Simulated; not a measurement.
# SrSi: single points about a listed cell

Aim: see how energy, forces, stress and gap of SrSi answer to further strains and shifts, swapped elements, distortions that keep the symmetry. Nothing is relaxed unless a step says so.

Computed with an electronic-structure code (DFT PBE, scalar-relativistic, plane waves, PAW, unless a step's input says otherwise).

1 further run of the same task is left out (set aside as unsound or not needed).

## Step 1: The system as given

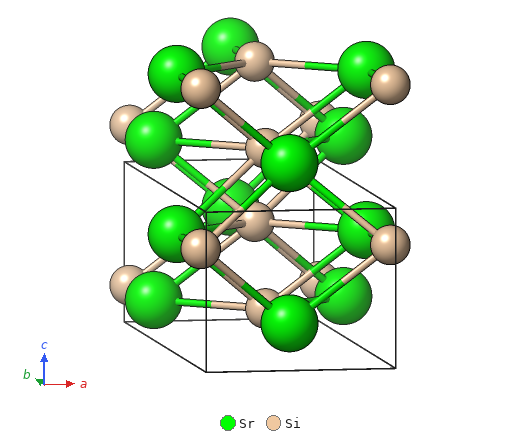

Start, viewed slightly off an axis; strontium green, silicon light orange. 1×1×2 cells are drawn. The cell drawn here is the conventional one.

Structure file:

```cif
data_structure
_symmetry_space_group_name_H-M 'P 1'
_symmetry_Int_Tables_number 1
_cell_length_a 6.1583
_cell_length_b 6.1583
_cell_length_c 4.0400
_cell_angle_alpha 90.000
_cell_angle_beta 90.000
_cell_angle_gamma 133.823
_cell_volume 110.54
loop_
_atom_site_label
_atom_site_type_symbol
_atom_site_fract_x
_atom_site_fract_y
_atom_site_fract_z
_atom_site_occupancy
Sr1 Sr 0.64000 0.36000 0.75000 1
Sr2 Sr 0.36000 0.64000 0.25000 1
Si1 Si 0.93400 0.06600 0.75000 1
Si2 Si 0.06600 0.93400 0.25000 1
```

The structure comes from the Crystallography Open Database.

## Step 2: A distortion that keeps the symmetry

The change: strain xx, yy, zz, yz, xz, xy = -3.0, -4.6, -4.3, +0.0, +0.0, +0.0 %; atoms moved by 0.06 Å root mean square, at most 0.08 Å.

Contents of input.yaml:

```yaml
crystal:
  lattice:
    - [2.34339525, -5.40174745, 0.0]
    - [2.34339525, 5.40174745, 0.0]
    - [0.0, 0.0, 3.8670072]
  atoms:
    - { symbol: Sr, position: [0.6398421455, 0.3601578545, 0.75] }
    - { symbol: Sr, position: [0.3601578545, 0.6398421455, 0.25] }
    - { symbol: Si, position: [0.9414875519, 0.0585124481, 0.75] }
    - { symbol: Si, position: [0.0585124481, 0.9414875519, 0.25] }
basis:
  ecutwfc: 420
kpoints:
  mp_grid: { grid: [10, 10, 10] }
hamiltonian:
  xc: pbe
scf:
  occupations: { method: gaussian, width: 0.1 }
output:
  forces: true
  stress: true
  eigenvalues: true
  populations: true
```

Standard output:

```text
Warning: RAYON_NUM_THREADS=1 ignored (pool sized by the plan → 1); use --threads N
Engine: dft, x86_64-unknown-linux-gnu
Pseudopotentials: kind: paw
Pseudopotential: Sr, paw, valence charge 10, recommended cutoff 420 eV (normal), Sr.paw
Pseudopotential: Si, paw, valence charge 4, recommended cutoff 420 eV (normal), Si.paw
Functional definition: PBE
  parameter kappa = 0.804
  parameter beta = 0.06672455060314922
  exchange = pbe_x(kappa = kappa, mu = beta*pi^2/3)
  correlation = pbe_c(beta = beta)
Crystal: 4 atoms, lattice volume = 97.900 Å³
Basis set: ecut = 420 eV, 1921 PW (Γ), exchange–correlation on 80×80×54 points (8 copies of the dense FFT grid, shifted against one another)
Bands: 18, of which v1, the nominal top of the filled ones, is band 14 counted from 1 (13 counted from 0)
Symmetry: 8 space group operations
Space group: Cmcm (ITA 63), of the structure as read, at distance tolerance 4.6e-5 Å
k-points: 186 of 1000
Non-local potential: Sr, projectors of the file, l = 0: 3, l = 1: 2, l = 2: 2
Non-local potential: Si, projectors of the file, l = 0: 2, l = 1: 2, l = 2: 2
PAW form: soft (Blöchl's): semilocal exchange-correlation on the pseudo side does not see the compensation charge
PAW one-centre angular grid: Sr, 110 points (default); XC on 64 Gauss nodes
PAW one-centre angular grid: Si, 110 points (default); XC on 64 Gauss nodes
Initial density: superposition of atomic densities (neutral atoms: chi_scale 0, normalization atom), corrected by the library's trained network
Initial wavefunctions: pseudopotential atomic-orbital guess
Functional: x = pbe(κ = 0.804, μ = 0.2195149727645171), c = pbe(β = 0.06672455060314922)
SCF iter   1: F=—  HF=-8361.576197 eV  |F-HF|=—  |Δ(HF+E_count)|=         —  Δρ=1.96e-3  dr2=3.68e-3  ethr=1.77e-3  ⟨swp⟩=7.7  Hψ=22001  notcnv=0
preconditioner: auto → Kerker (q_TF=auto, 2.215 Å⁻¹)  [metal: Δε(μ)=0.009 eV  Ē_g=12.455 eV  σ=0.100 eV  W_gap=0.05  n_scr=24 (ndim 8)  ℏωp=18.4 eV  f_vac=0.000  D(μ)=1.10/eV (n_scr^D=2)]
SCF iter   2: F=—  HF=-8361.577503 eV  |F-HF|=—  |Δ(HF+E_count)|=   1.31e-3  Δρ=1.22e-3  dr2=1.75e-3  ethr=1.31e-5  ⟨swp⟩=2.1  Hψ=7048  notcnv=0
SCF iter   3: F=—  HF=-8361.577581 eV  |F-HF|=—  |Δ(HF+E_count)|=   7.81e-5  Δρ=2.99e-4  dr2=1.50e-4  ethr=6.25e-6  ⟨swp⟩=2.0  Hψ=4394  notcnv=0
SCF iter   4: F=—  HF=-8361.577566 eV  |F-HF|=—  |Δ(HF+E_count)|=   1.52e-5  Δρ=1.29e-4  dr2=4.48e-5  ethr=5.37e-7  ⟨swp⟩=1.5  Hψ=3957  notcnv=0
SCF iter   5: F=—  HF=-8361.577566 eV  |F-HF|=—  |Δ(HF+E_count)|=   1.42e-8  Δρ=3.43e-5  dr2=1.14e-6  ethr=1.60e-7  ⟨swp⟩=3.0  Hψ=5651  notcnv=0
SCF iter   6: F=-8361.577566 eV  HF=-8361.577566 eV  |F-HF|=2.81e-8  |Δ(HF+E_count)|=   2.57e-8  Δρ=1.08e-5  dr2=9.16e-8  ethr=3.57e-10  ⟨swp⟩=5.9  Hψ=20152  notcnv=0
SCF 1 converged in 6 iterations: F = -8361.577566 eV  dr2 = 9.16e-8
SCF converged after 6 iterations
Free energy (F): -8361.577566 eV
Harris-Foulkes:  -8361.577566 eV  (|F-HF|=2.81e-8)
Internal energy: -8361.572122 eV  (E = F + TS)
E sigma→0 (E₀):  -8361.574844 eV
Entropy (-TS):   -0.005444 eV (-1.361 meV/atom)
Fermi energy:    9.085274 eV
--- Per-component energies (eV) ---
  E_band       = -142.967811
  E_kinetic    = 578.998880
  E_local      = -1293.612334  (includes V_loc(G=0)·N_el)
  E_nonlocal   = 456.511535
  E_hartree    = 311.778983
  E_xc         = -460.515136
  E_vxc        = -422.343878  (∫ρ·V_xc dr)
  E_paw        = -6414.923136  (= ΣΔE_a)
  E_vpaw       = -86.075225  (= ΣTr[D̂ρ^β])
  E_aug_tail   = 0.000010  (compensation charges beyond the density's cutoff)
  E_ewald      = -1539.810924
  E_smearing   = -0.005444  (= −TS)
  E_closure    = 0.000000  (closes the sum)
  Σ components = -8361.577566   (vs F -8361.577566, Δ=0.00e0)
--- Forces (eV/Å), atoms counted from 1 ---
  atom   1  Sr     0.00000000    -0.28088002     0.00000000
  atom   2  Sr    -0.00000000     0.28088002    -0.00000000
  atom   3  Si    -0.00000000     1.27853472    -0.00000000
  atom   4  Si     0.00000000    -1.27853472     0.00000000
  max |Σ_I F_I| component: 2.22e-16 eV/Å
--- Stress (GPa, compression-positive) ---
        5.751090      -0.000000      -0.000000
       -0.000000       8.776363       0.000000
       -0.000000       0.000000       9.896899
  P = ⅓ Tr σ = 8.1415 GPa (81.415 kbar)
--- Band table (eV; the first three rows and the last of 186) ---
  k-point 0: bands = ["-26.2151", "-26.1289", "-8.6443", "-8.3516", "-8.2664", "-8.2275", "-8.0568", "-8.0021", "-1.3624", "3.9596", "6.4777", "6.8340", "6.8769", "8.3459", "10.2566", "10.3564", "11.9737", "12.2833"]
  k-point 1: bands = ["-26.2111", "-26.1292", "-8.6277", "-8.3452", "-8.2640", "-8.2550", "-8.0673", "-8.0418", "-1.2587", "3.9676", "6.1576", "6.5031", "6.9837", "8.9912", "9.9357", "10.2328", "11.9717", "12.0766"]
  k-point 2: bands = ["-26.2002", "-26.1304", "-8.5805", "-8.3279", "-8.3244", "-8.2585", "-8.1443", "-8.0991", "-0.9536", "3.7635", "5.4130", "6.5818", "7.2609", "9.1515", "9.8707", "9.8863", "11.3745", "11.4826"]
  k-point 185: bands = ["-26.1525", "-26.1525", "-8.6616", "-8.6616", "-8.2648", "-8.2648", "-8.1036", "-8.1036", "1.1568", "1.1568", "6.0688", "6.0688", "7.6575", "7.6575", "10.2432", "10.2432", "11.3467", "11.3467"]
--- Löwdin populations: 4 sites ---
  site symbol       q [e]
     0     Sr      8.4874
     1     Sr      8.4874
     2     Si      5.1101
     3     Si      5.1101
  spilling = 0.028756 (of n_electrons = 28.000000)
```

Run time: 15 s. Hardware: 1 thread of an x86-64 CPU, shared host; peak memory 0.57 GiB.

Per atom:

| atom | Löwdin electrons |
| --- | --- |
| Sr1 | 8.49 |
| Sr2 | 8.49 |
| Si3 | 5.11 |
| Si4 | 5.11 |

The Löwdin counts miss 0.81 of the 28 electrons, which the atomic orbitals do not span, so they are no charges.

## Step 3: Substitution of an element, cell strained: Si → Pb, first probe

Against the listed cell: Pb takes all sites of Si, and lengths are scaled by 1.069 as a first guess of the size; strain xx, yy, zz, yz, xz, xy = +1.6, +1.6, +1.6, +0.0, +0.0, +0.0 %.

Contents of input.yaml:

```yaml
crystal:
  lattice:
    - [2.6213560676, -6.1490609206, 0.0]
    - [2.6213560676, 6.1490609206, 0.0]
    - [0.0, 0.0, 4.3852084941]
  atoms:
    - { symbol: Sr, position: [0.64, 0.36, 0.75] }
    - { symbol: Sr, position: [0.36, 0.64, 0.25] }
    - { symbol: Pb, position: [0.934, 0.066, 0.75] }
    - { symbol: Pb, position: [0.066, 0.934, 0.25] }
basis:
  ecutwfc: 420
kpoints:
  mp_grid: { grid: [4, 4, 4] }
hamiltonian:
  xc: pbe
scf:
  occupations: { method: gaussian, width: 0.1 }
output:
  forces: true
  stress: true
  eigenvalues: true
```

Standard output:

```text
Warning: RAYON_NUM_THREADS=1 ignored (pool sized by the plan → 1); use --threads N
[... 3 set-up lines as earlier in the session ...]
Pseudopotential: Pb, paw, valence charge 14, recommended cutoff 420 eV (normal), Pb.paw
[... 5 set-up lines as earlier in the session ...]
Crystal: 4 atoms, lattice volume = 141.369 Å³
Basis set: ecut = 420 eV, 2791 PW (Γ), exchange–correlation on 90×90×60 points (8 copies of the dense FFT grid, shifted against one another)
Bands: 29, of which v1, the nominal top of the filled ones, is band 24 counted from 1 (23 counted from 0)
[... 1 set-up line as earlier in the session ...]
Space group: Cmcm (ITA 63), of the structure as read, at distance tolerance 5.2e-5 Å
k-points: 21 of 64
[... 1 set-up line as earlier in the session ...]
Non-local potential: Pb, projectors of the file, l = 0: 2, l = 1: 2, l = 2: 2, l = 3: 2
[... 2 set-up lines as earlier in the session ...]
PAW one-centre angular grid: Pb, 590 points (default); XC on 64 Gauss nodes
[... 3 set-up lines as earlier in the session ...]
SCF iter   1: F=—  HF=-30902.550366 eV  |F-HF|=—  |Δ(HF+E_count)|=         —  Δρ=1.86e-3  dr2=1.34e-2  ethr=1.77e-3  ⟨swp⟩=10.5  Hψ=3804  notcnv=0
preconditioner: auto → Resta (q_TF=auto, 2.279 Å⁻¹)  ε∞=2.8  [insulator: Δε(μ)=0.128 eV  Ē_g=15.471 eV  σ=0.100 eV  W_gap=0.61  n_scr=26 (ndim 8)  ℏωp=20.7 eV  f_vac=0.000  D(μ)=1.53/eV (n_scr^D=6)  ε∞_Penn≈2.8]
SCF iter   2: F=—  HF=-30902.547552 eV  |F-HF|=—  |Δ(HF+E_count)|=   2.81e-3  Δρ=9.95e-4  dr2=3.17e-3  ethr=2.79e-5  ⟨swp⟩=2.0  Hψ=1209  notcnv=0
SCF iter   3: F=—  HF=-30902.547204 eV  |F-HF|=—  |Δ(HF+E_count)|=   3.48e-4  Δρ=1.74e-4  dr2=4.90e-5  ethr=6.60e-6  ⟨swp⟩=2.0  Hψ=724  notcnv=0
SCF iter   4: F=—  HF=-30902.547245 eV  |F-HF|=—  |Δ(HF+E_count)|=   4.08e-5  Δρ=5.13e-5  dr2=4.97e-6  ethr=1.02e-7  ⟨swp⟩=2.0  Hψ=1071  notcnv=0
SCF iter   5: F=—  HF=-30902.547248 eV  |F-HF|=—  |Δ(HF+E_count)|=   3.35e-6  Δρ=8.41e-6  dr2=1.38e-7  ethr=1.04e-8  ⟨swp⟩=2.0  Hψ=702  notcnv=0
SCF iter   6: F=-30902.547249 eV  HF=-30902.547249 eV  |F-HF|=5.74e-9  |Δ(HF+E_count)|=   8.44e-8  Δρ=2.46e-6  dr2=1.36e-8  ethr=2.08e-10  ⟨swp⟩=10.3  Hψ=3221  notcnv=0
SCF 1 converged in 6 iterations: F = -30902.547249 eV  dr2 = 1.36e-8
SCF converged after 6 iterations
Free energy (F): -30902.547249 eV
Harris-Foulkes:  -30902.547249 eV  (|F-HF|=5.74e-9)
Internal energy: -30902.539500 eV  (E = F + TS)
E sigma→0 (E₀):  -30902.543374 eV
Entropy (-TS):   -0.007749 eV (-1.937 meV/atom)
Fermi energy:    9.045828 eV
--- Per-component energies (eV) ---
  E_band       = -319.021085
  E_kinetic    = 1077.483550
  E_local      = -4066.119868  (includes V_loc(G=0)·N_el)
  E_nonlocal   = 1102.826854
  E_hartree    = 1460.339438
  E_xc         = -787.981991
  E_vxc        = -589.594805  (∫ρ·V_xc dr)
  E_paw        = -26208.340030  (= ΣΔE_a)
  E_vpaw       = -764.290565  (= ΣTr[D̂ρ^β])
  E_aug_tail   = 0.000097  (compensation charges beyond the density's cutoff)
  E_ewald      = -3480.747549
  E_smearing   = -0.007749  (= −TS)
  E_closure    = 0.000000  (closes the sum)
  Σ components = -30902.547249   (vs F -30902.547249, Δ=0.00e0)
--- Forces (eV/Å), atoms counted from 1 ---
  atom   1  Sr     0.00000000    -0.04570646     0.00000000
  atom   2  Sr     0.00000000     0.04570646    -0.00000000
  atom   3  Pb     0.00000000     2.99646227     0.00000000
  atom   4  Pb     0.00000000    -2.99646227    -0.00000000
  max |Σ_I F_I| component: 4.44e-16 eV/Å
--- Stress (GPa, compression-positive) ---
       -0.392608      -0.000000      -0.000000
       -0.000000       4.746971       0.000000
       -0.000000       0.000000      10.863294
  P = ⅓ Tr σ = 5.0726 GPa (50.726 kbar)
--- Band table (eV; the first three rows and the last of 21) ---
  k-point 0: bands = ["-27.2089", "-27.1926", "-9.3494", "-9.2854", "-9.2359", "-9.1855", "-9.1619", "-9.1162", "-8.6012", "-8.2625", "-8.2111", "-8.1022", "-7.9171", "-7.6780", "-7.6335", "-7.5962", "-7.5714", "-7.3987", "-1.9785", "2.5597", "6.7387", "6.9081", "7.8323", "8.9771", "9.6327", "9.8797", "10.6052", "11.4589", "12.1423"]
  k-point 1: bands = ["-27.2048", "-27.1932", "-9.3186", "-9.2907", "-9.2512", "-9.2265", "-9.1813", "-9.1751", "-8.5959", "-8.2752", "-8.0932", "-8.0630", "-7.9618", "-7.7089", "-7.6663", "-7.6089", "-7.5599", "-7.3924", "-1.4240", "2.0208", "6.0165", "7.1260", "7.2161", "8.9662", "9.3861", "10.0017", "10.0831", "10.9894", "12.2685"]
  k-point 2: bands = ["-27.1973", "-27.1973", "-9.2811", "-9.2811", "-9.2662", "-9.2662", "-9.2278", "-9.2278", "-8.4617", "-8.4617", "-8.0118", "-8.0118", "-7.8520", "-7.8520", "-7.6229", "-7.6229", "-7.4917", "-7.4917", "0.1452", "0.1452", "6.6365", "6.6365", "7.8055", "7.8055", "8.9048", "8.9048", "10.8176", "10.8176", "12.8762"]
  k-point 20: bands = ["-27.1973", "-27.1973", "-9.3287", "-9.3287", "-9.2771", "-9.2771", "-9.1713", "-9.1713", "-8.4611", "-8.4611", "-8.0196", "-8.0196", "-7.8501", "-7.8501", "-7.6209", "-7.6209", "-7.4890", "-7.4890", "0.2313", "0.2313", "5.8814", "5.8814", "8.0430", "8.0430", "10.1413", "10.1413", "11.1952", "11.1952", "11.3460"]
```

Wall time 4.4 s (1 thread of an x86-64 CPU, shared host); peak memory 0.45 GiB.

## Step 4: Substitution of an element, cell strained: Si → Pb

Edit input.yaml of step 3 so:

```diff
@@ -13,3 +13,3 @@
 kpoints:
-  mp_grid: { grid: [4, 4, 4] }
+  mp_grid: { grid: [10, 10, 10] }
 hamiltonian:
```

Standard output:

```text
Warning: RAYON_NUM_THREADS=1 ignored (pool sized by the plan → 1); use --threads N
[... 9 set-up lines as earlier in the session ...]
Crystal: 4 atoms, lattice volume = 141.369 Å³
Basis set: ecut = 420 eV, 2791 PW (Γ), exchange–correlation on 90×90×60 points (8 copies of the dense FFT grid, shifted against one another)
Bands: 29, of which v1, the nominal top of the filled ones, is band 24 counted from 1 (23 counted from 0)
[... 2 set-up lines as earlier in the session ...]
k-points: 186 of 1000
[... 8 set-up lines as earlier in the session ...]
SCF iter   1: F=—  HF=-30902.612627 eV  |F-HF|=—  |Δ(HF+E_count)|=         —  Δρ=2.08e-3  dr2=1.53e-2  ethr=1.77e-3  ⟨swp⟩=10.4  Hψ=33581  notcnv=0
preconditioner: auto → Kerker (q_TF=auto, 2.279 Å⁻¹)  [metal: Δε(μ)=0.008 eV  Ē_g=15.478 eV  σ=0.100 eV  W_gap=0.04  n_scr=26 (ndim 8)  ℏωp=20.7 eV  f_vac=0.000  D(μ)=2.03/eV (n_scr^D=8)]
SCF iter   2: F=—  HF=-30902.610939 eV  |F-HF|=—  |Δ(HF+E_count)|=   1.69e-3  Δρ=1.39e-3  dr2=7.60e-3  ethr=3.18e-5  ⟨swp⟩=2.0  Hψ=10124  notcnv=0  defer=4
SCF iter   3: F=—  HF=-30902.609283 eV  |F-HF|=—  |Δ(HF+E_count)|=   1.66e-3  Δρ=2.42e-4  dr2=1.62e-4  ethr=1.58e-5  ⟨swp⟩=2.0  Hψ=6449  notcnv=0  defer=4
SCF iter   4: F=—  HF=-30902.609290 eV  |F-HF|=—  |Δ(HF+E_count)|=   7.65e-6  Δρ=9.74e-5  dr2=4.11e-5  ethr=3.38e-7  ⟨swp⟩=3.0  Hψ=9951  notcnv=0  defer=4
SCF iter   5: F=—  HF=-30902.609309 eV  |F-HF|=—  |Δ(HF+E_count)|=   1.82e-5  Δρ=2.86e-5  dr2=4.35e-6  ethr=8.56e-8  ⟨swp⟩=2.0  Hψ=6183  notcnv=0  defer=4
SCF iter   6: F=—  HF=-30902.609308 eV  |F-HF|=—  |Δ(HF+E_count)|=   7.04e-7  Δρ=1.19e-5  dr2=3.66e-7  ethr=9.06e-9  ⟨swp⟩=3.0  Hψ=9623  notcnv=0  defer=4
SCF iter   7: F=-30902.609308 eV  HF=-30902.609308 eV  |F-HF|=1.80e-9  |Δ(HF+E_count)|=   4.76e-8  Δρ=3.14e-6  dr2=2.18e-8  ethr=2.08e-10  ⟨swp⟩=11.2  Hψ=29850  notcnv=0
SCF 1 converged in 7 iterations: F = -30902.609308 eV  dr2 = 2.18e-8
SCF converged after 7 iterations
Free energy (F): -30902.609308 eV
Harris-Foulkes:  -30902.609308 eV  (|F-HF|=1.80e-9)
Internal energy: -30902.599173 eV  (E = F + TS)
E sigma→0 (E₀):  -30902.604241 eV
Entropy (-TS):   -0.010134 eV (-2.534 meV/atom)
Fermi energy:    9.038542 eV
--- Per-component energies (eV) ---
  E_band       = -319.864232
  E_kinetic    = 1077.235055
  E_local      = -4065.223520  (includes V_loc(G=0)·N_el)
  E_nonlocal   = 1102.852505
  E_hartree    = 1459.623225
  E_xc         = -787.812895
  E_vxc        = -589.392235  (∫ρ·V_xc dr)
  E_paw        = -26208.526093  (= ΣΔE_a)
  E_vpaw       = -764.578861  (= ΣTr[D̂ρ^β])
  E_aug_tail   = 0.000097  (compensation charges beyond the density's cutoff)
  E_ewald      = -3480.747549
  E_smearing   = -0.010134  (= −TS)
  E_closure    = -0.000000  (closes the sum)
  Σ components = -30902.609308   (vs F -30902.609308, Δ=0.00e0)
--- Forces (eV/Å), atoms counted from 1 ---
  atom   1  Sr     0.00000000    -0.10097508     0.00000000
  atom   2  Sr     0.00000000     0.10097508    -0.00000000
  atom   3  Pb     0.00000000     3.14230947     0.00000000
  atom   4  Pb     0.00000000    -3.14230947    -0.00000000
  max |Σ_I F_I| component: 0.00e0 eV/Å
--- Stress (GPa, compression-positive) ---
       -0.287224      -0.000000      -0.000000
       -0.000000       5.068219       0.000000
       -0.000000       0.000000       9.597503
  P = ⅓ Tr σ = 4.7928 GPa (47.928 kbar)
--- Band table (eV; the first three rows and the last of 186) ---
  k-point 0: bands = ["-27.1988", "-27.1824", "-9.3414", "-9.2709", "-9.2208", "-9.1806", "-9.1533", "-9.1112", "-8.6447", "-8.3040", "-8.2485", "-8.1394", "-7.9515", "-7.7114", "-7.6705", "-7.6357", "-7.6049", "-7.4401", "-2.0066", "2.5448", "6.7379", "6.8914", "7.8071", "8.9714", "9.6256", "9.8811", "10.5966", "11.4606", "12.1429"]
  k-point 1: bands = ["-27.1981", "-27.1825", "-9.3361", "-9.2724", "-9.2235", "-9.1887", "-9.1563", "-9.1224", "-8.6484", "-8.2706", "-8.2582", "-8.1314", "-7.9612", "-7.7101", "-7.6638", "-7.6618", "-7.6035", "-7.4325", "-1.9172", "2.4846", "6.8244", "6.9264", "7.0498", "9.5932", "9.6768", "9.6827", "11.0568", "11.2309", "11.2836"]
  k-point 2: bands = ["-27.1960", "-27.1828", "-9.3210", "-9.2757", "-9.2313", "-9.2092", "-9.1657", "-9.1518", "-8.6473", "-8.2897", "-8.1863", "-8.1109", "-7.9838", "-7.7171", "-7.7051", "-7.6505", "-7.5987", "-7.4281", "-1.6504", "2.2345", "6.2277", "7.0316", "7.0626", "9.2236", "9.7600", "10.0631", "10.0777", "10.9746", "12.1036"]
  k-point 185: bands = ["-27.1871", "-27.1871", "-9.3222", "-9.3222", "-9.2637", "-9.2637", "-9.1647", "-9.1647", "-8.5036", "-8.5036", "-8.0538", "-8.0538", "-7.8873", "-7.8873", "-7.6561", "-7.6561", "-7.5276", "-7.5276", "0.2037", "0.2037", "5.8764", "5.8764", "8.0305", "8.0305", "10.1374", "10.1374", "11.1941", "11.1941", "11.3520"]
```

Wall time 33 s (1 thread of an x86-64 CPU, shared host); peak memory 0.8 GiB.

(Part 1 of 2 ends here.)
